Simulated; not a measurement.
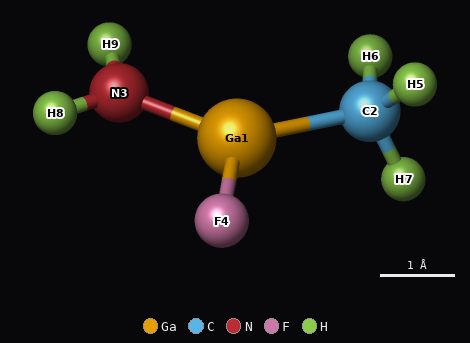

Figure 1. The structure (ball-and-stick view, seen at a tilt; atoms are numbered from 1 in the order of the input). Sticks mark near contacts.

Single-point calculation of CH$_{5}$FGaN

The run: single-point calculation of CH$_{5}$FGaN. Method and program: RKS PBE-QIDH (frozen core)/def2-TZVPP.

The geometry comes from this level: PBE0-D4/def2-TZVP.

The input
```yaml
crystal:
  periodic: [false, false, false]
  atoms:
    - {symbol: Ga, position_ang: [-0.088065, -0.599290, -0.015299]}
    - {symbol: C, position_ang: [0.096809, 0.428100, -1.653780]}
    - {symbol: N, position_ang: [-1.497471, -0.821673, 1.087494]}
    - {symbol: F, position_ang: [1.311568, -1.507881, 0.563869]}
    - {symbol: H, position_ang: [0.930523, 1.125506, -1.558275]}
    - {symbol: H, position_ang: [-0.810484, 0.987675, -1.881728]}
    - {symbol: H, position_ang: [0.316234, -0.243608, -2.485509]}
    - {symbol: H, position_ang: [-1.448045, -1.387171, 1.917406]}
    - {symbol: H, position_ang: [-2.396904, -0.391834, 0.964391]}
basis:
  gaussian: {orbitals: def2-TZVPP}
hamiltonian: {xc: {name: PBE-QIDH}}
```

Launched with:
```bash
dft run in.yaml --threads 8 --pin off --events-out ev --progress --plain --max-ram 19148MiB
```

Log
```
Functional definition: PBE-QIDH
  name "PBE-QIDH"
  cite "Brémond, Sancho-García, Pérez-Jiménez & Adamo, J. Chem. Phys. 141, 031101 (2014) doi:10.1063/1.4890314"
  cite "Perdew, Burke & Ernzerhof, Phys. Rev. Lett. 77, 3865 (1996) doi:10.1103/PhysRevLett.77.3865"
  parameter a = 3^(-1/3)
  parameter c = 1/3
  exchange = (1 - a)*pbe_x + a*exact_x
  correlation = (1 - c)*pbe_c + c*(mp2_os + mp2_ss)
1282 factors; integrals over basis functions are off by at most 1.1e-3 eV
mean field evaluation 1: about -57670.2616 eV, gradient 6.0e1 eV
mean field evaluation 2: about -57670.3261 eV, gradient 6.0e1 eV
mean field evaluation 4: about -57676.6823 eV, gradient 5.2e0 eV
mean field evaluation 8: about -57676.7364 eV, gradient 2.9e-1 eV
mean field evaluation 16: about -57676.7368 eV, gradient 1.6e-4 eV
mean field -57676.73676449 eV, -2119.5809813988 hartree, gradient 9.4e-7 eV, S^2 0.000000; 0 other end points of the search recorded, 0 dependent functions left out
12 core orbitals not correlated: weight in the atoms' cores, before any rotation towards them, 1.000 or more for the frozen orbitals, at most 0.000 for the correlated occupied ones
reference -57676.73677670 eV, -2119.5809818473 hartree; 17, 17 occupied and 182, 182 virtual orbitals, 1282 factors
second order -26.69842823 eV of doubles, -0.00000000 eV of singles
Total energy: -57685.63625277 eV, -2119.9080315609 hartree
```

Summary

```json
{"quantity": "outcome", "value": "converged"}
{"quantity": "total energy", "value": "−57685.6363 eV"}
{"quantity": "mean-field energy", "value": "−57676.7368 eV"}
{"quantity": "SCF solution under orbital rotations", "value": "stable"}
{"quantity": "hardware", "value": "8 threads of Intel Xeon, 31 GiB of memory available, shared host"}
{"quantity": "wall time", "value": "1.2 s (CPU time 8 s)"}
{"quantity": "peak memory", "value": "0.51 GiB"}
```
